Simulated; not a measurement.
# Relaxation around a P vacancy in P₂Ir

A P vacancy in P₂Ir, a crystal with space group P2₁/c: charge state −1, in a supercell of 47 atoms. The atoms were relaxed with PBEsol.

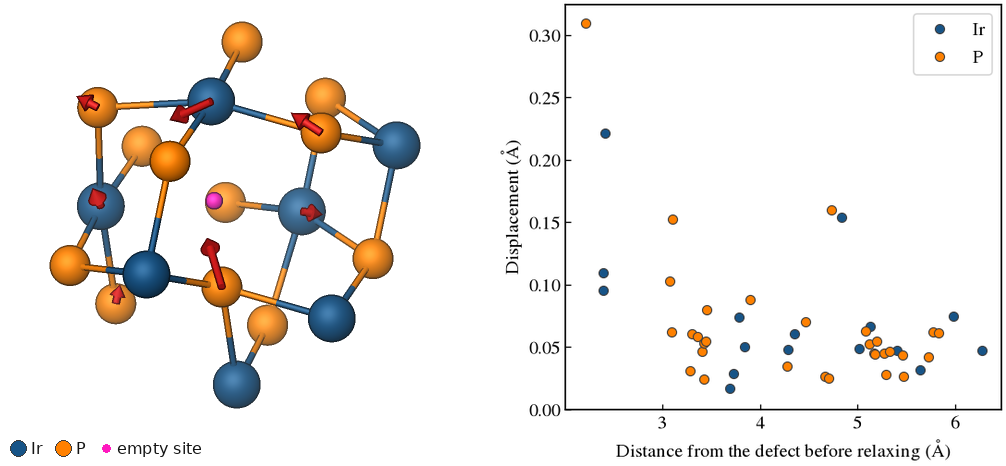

Left: the surroundings of the defect before relaxing, with arrows 5 times as long as the displacements. Right: how far each atom moves.

The nearest neighbours of the empty site are one P and three Ir. Some of them move toward it and others away: P from 2.21 Å to 1.91 Å; Ir from 2.39–2.41 Å to 2.29–2.49 Å. The largest displacement is 0.31 Å; beyond 4.4 Å, half the shortest distance between a defect and its periodic image, no atom moves by more than 0.16 Å.

Run time: 68 s on 4 threads of Arm Neoverse V2, shared host (relaxation of atoms, PBEsol, P31Ir16, 47 atoms, charge -1, k-mesh 1×1×1, cutoff 420 eV).
